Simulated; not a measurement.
# Screening in Al2ZnO4 (Gahnite), part 2 of 2

Aim: the electronic dielectric constant of Al2ZnO4 (Gahnite) by perturbation theory, a sum over states and the RPA step of G0W0.

Linear response on LDA, plane waves, PAW. Known limits of the many-body steps: not at the basis limit; d shell near the gap, gap tends to lie low.

So far. Step 2 (Response to a homogeneous field): One over ε∞ averages 0.29, somewhat over the quarter of exact exchange in PBE0. Step 3 (Independent-particle spectrum): The sum gives ε∞ = 3.59 without local fields.

**3. Independent-particle spectrum (continued)**

Level of this step: independent-particle optics on LDA, plane waves, PAW; PAW set soft_1.

Independent particles, no local fields, Gaussian width 0.2 eV. The ε₁, xx=yy=zz by photon energy:

```
photon energy (eV)  ε₁, xx=yy=zz
                 0          3.52
                 2          3.64
                 4          4.41
                 6          4.30
                 8          3.64
                10          4.99
                12          1.75
                14         0.867
                16        -0.156
                18         -1.23
                20        -0.427
                22        -0.236
                24        0.0995
```

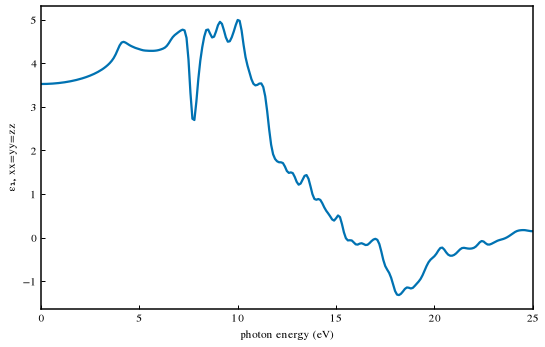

ε₁, xx=yy=zz against photon energy.

**4. RPA screening from the G0W0 run**

G0W0 replaces the xc potential by the self-energy, built once from these orbitals. Only a window of levels is corrected, while the sums run over the empty bands that the input names. This step takes PAW set soft_1 files.

This step: G0W0 on LDA, plane waves, PAW; PAW set soft_1.

The input, input.yaml:

```yaml
crystal:
  lattice:
    - [0.0, 4.0427, 4.0427]
    - [4.0427, 0.0, 4.0427]
    - [4.0427, 4.0427, 0.0]
  atoms:
    - { symbol: Al, position: [0.125, 0.125, 0.125] }
    - { symbol: Al, position: [0.625, 0.125, 0.125] }
    - { symbol: Al, position: [0.125, 0.125, 0.625] }
    - { symbol: Al, position: [0.125, 0.625, 0.125] }
    - { symbol: Zn, position: [0.75, 0.75, 0.75] }
    - { symbol: Zn, position: [0.5, 0.5, 0.5] }
    - { symbol: O, position: [0.8894, 0.8894, 0.8894] }
    - { symbol: O, position: [0.9182, 0.3606, 0.3606] }
    - { symbol: O, position: [0.8894, 0.8894, 0.3318] }
    - { symbol: O, position: [0.3606, 0.9182, 0.3606] }
    - { symbol: O, position: [0.3318, 0.8894, 0.8894] }
    - { symbol: O, position: [0.3606, 0.3606, 0.3606] }
    - { symbol: O, position: [0.8894, 0.3318, 0.8894] }
    - { symbol: O, position: [0.3606, 0.3606, 0.9182] }
kpoints:
  mp_grid: { grid: [4, 4, 4] }
hamiltonian:
  xc: lda
  pseudopotentials: { kind: paw, paw: { folder: soft_1 }, xc_functional: pbe }
scf:
  occupations: { method: fixed }
gw:
  n_empty_bands: 724
  ecut_chi: 180.0
  qp_bands: [v4, c4]
  qp_kpoints: band_edges
  screening: { model: contour_deformation }
```

Run with:

```
dft run input.yaml --threads 3 --pin off --max-ram 92160MiB --backend cuda --events-out ev --progress --plain --runs-dir out --devices 1 --max-vram 13GiB
```

Numbers of over 12 decimals in the logs are rounded to 6 here.

Log:

```text
GPUs: using 1 of 1 available (devices: 1).
[...]
GPU FFT provider: cuFFT
GPU libraries: cuBLAS 13.8.2, cuFFT 12.4.0, cuSOLVER 12.3.4
Crystal: 14 atoms, lattice volume = 132.143 Å³
Basis set: ecut = 420 eV, 2637 PW (Γ)
Bands: 56, of which v1, the nominal top of the filled ones, is band 42 counted from 1 (41 counted from 0)
Symmetry: 48 space group operations
[...]
k-points: 8 of 64
[...]
0    46     14.7737    -8.3429    -4.2070   -13.8506  0.8466    16.0865    16.0744  root
[...]
7    43     13.9891   -11.5097    -4.2929   -17.3824  0.8218    15.5884    15.5688  root
     7    44     13.9891   -11.5097    -4.2929   -17.3824  0.8218    15.5884    15.5688  root
     7    45     15.5665   -10.3309    -4.4088   -16.2053  0.8247    17.0514    17.0320  root
     7    46     15.5665   -10.3309    -4.4088   -16.2053  0.8247    17.0514    17.0320  root
[key lines of the parts left out:]
SCF converged after 9 iterations
Free energy (F): -13004.661173 eV
Fermi energy:    7.098481 eV
```

Run time: 36 s. Hardware: 1 × NVIDIA H100 80GB HBM3 (shared by 6 runs) with 3 threads of AMD EPYC 7R13 (Zen 3), shared host; peak memory 2.4 GiB; 58 s of CPU time.

This step gave:

| Item | Value |
| --- | --- |
| bands summed | 766 |
| RPA ε∞ on this mesh (eigenvalues) | 3.363, 3.363, 3.363 |
| plane waves in the screening matrix | 725 |
| G0W0 gap on the mesh | 6.590 eV |
| k of the valence top | 0, 0, 0 |
| k of the conduction bottom | 0, 0, 0 |
| starting gap on the mesh | 4.017 eV |
| least direct G0W0 gap on the computed points | 6.590 eV |

The gap on the mesh goes from 4.02 eV to 6.59 eV, a correction of +2.57 eV. Between the two edge states, bare exchange in place of the xc potential would open the gap by 11.00 eV, and correlation takes back 8.43 eV.

Mean over the mesh in bins of 0.25 1/Å. The static inverse dielectric function, diagonal by length of q+G:

```
length of q+G (Å⁻¹)  static inverse dielectric function, diagonal
               0.34                                         0.318
               0.78                                         0.380
               1.00                                         0.424
               1.49                                         0.519
               1.75                                         0.570
               2.25                                         0.664
               2.51                                         0.709
               2.99                                         0.780
               3.25                                         0.811
               3.76                                         0.858
               3.99                                         0.875
               4.51                                         0.906
               4.75                                         0.918
               5.25                                         0.939
               5.51                                         0.949
               5.99                                         0.963
               6.25                                         0.969
               6.74                                         0.979
```

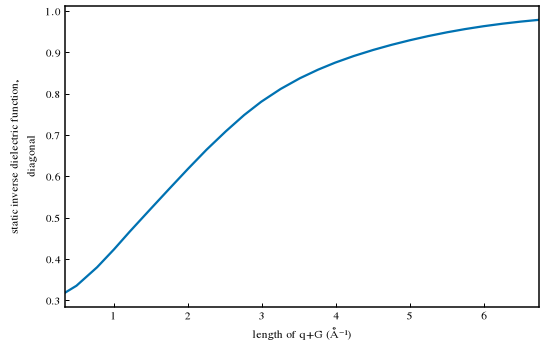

Static inverse dielectric function, diagonal against length of q+G.

**5. The values together**

Times are wall times on 1 × NVIDIA H100 80GB HBM3 (shared by 6 runs) with 3 threads of AMD EPYC 7R13 (Zen 3), shared host, good to a factor of about two.

```
                                          method                           mesh  ε∞, low  middle  high  mean  time
perturbation theory (local fields and xc kernel)  4×4×4 (response on 64 points)     3.46    3.46  3.46  3.46  27 s
               sum over states (no local fields)                          6×6×6     3.59    3.59  3.59  3.59  23 s
           RPA with local fields, on the GW mesh                          4×4×4     3.36    3.36  3.36  3.36  36 s
```

**6. Summary of results**

```yaml
perturbation_theory_local_fields_and_xc_kernel: 3.46, 3.46, 3.46
sum_over_states_no_local_fields: 3.59, 3.59, 3.59
rpa_with_local_fields_on_the_gw_mesh: 3.36, 3.36, 3.36
```

What this shows: Mean Born effective charge: Al1 2.91, Zn5 2.08, O7 -1.97 e. The most distinct maxima of the ε₂, xx=yy=zz lie at 7.5 and 11.6 eV, the highest at 11.6 eV. The loss function, xx=yy=zz has its highest peak at 23.9 eV. The sum without local fields gives 3.59 in the mean against 3.46 by perturbation theory; local fields lower ε∞ and the xc kernel gives part of it back, though the sum also carries the error of its own mesh. The RPA values on the 4×4×4 mesh average 0.97 times those of perturbation theory (means 3.36 and 3.46). Without the xc kernel RPA should lie a little lower, and the mean does, by little. LDA usually puts the gap too low, which tends to raise ε∞. Ions are clamped, so the lattice part of the static constant is not in these numbers.

[Paths, hosts, dates, memory and timing lines, banners, echoed tables and standing remarks are left out of the program output.]

[Logs are printed without paths, hosts, clocks, repeated set-up lines and the standing remarks that a program may print on its own settings, such as how far it seeks lower states.]

[Runs of the session that timed out or met a known fault of the program may be left out.]

[Cells called generated may have been cut or substituted from an entry of the Crystallography Open Database or the Materials Project.]

[Hosts, paths, dates, database ids (printed as entryN), source tags and the programs' standing remarks are cut or masked in the printed files.]
